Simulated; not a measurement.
# Band structure of HfB₂

HfB₂, hexagonal, space group P6/mmm (No. 191), with a = 3.140 Å and c = 3.480 Å. These bands were calculated with the PBE functional and spin–orbit coupling (a plane-wave cutoff of 420 eV and 12 × 12 × 10 k-points). Dots are the computed points. Zero is the Fermi level.

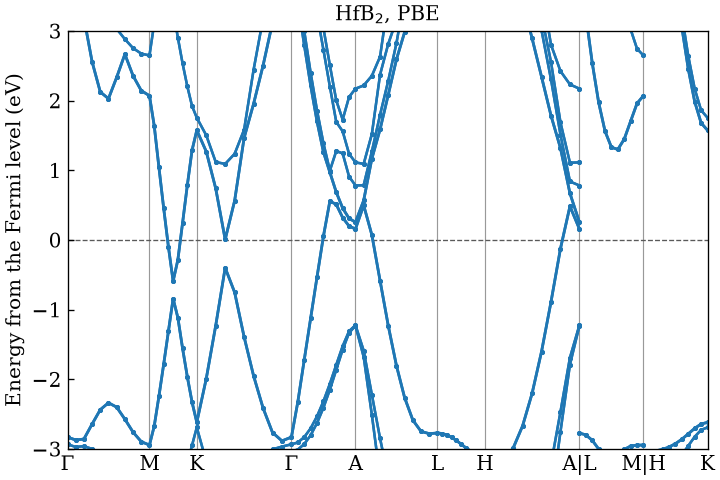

Two bands cross the Fermi level on these lines, each for both spins, so there is no gap. The lowest of them runs from −3.26 eV between L and M (about 50 % of the way from L) to 0.56 eV between A and Γ (about 40 % of the way from A). Another, higher up, runs from −0.59 eV between K and M (about 50 % of the way from K) to 4.50 eV between H and K (about 20 % of the way from H).

The run (SCF, bands and DOS, PBE, spin-orbit, HfB2, 3 atoms, k-mesh 12×12×10, cutoff 420 eV, dense mesh 24×24×18) took 43 s on 4 threads of AMD EPYC 7B13 (Zen 3), shared host.
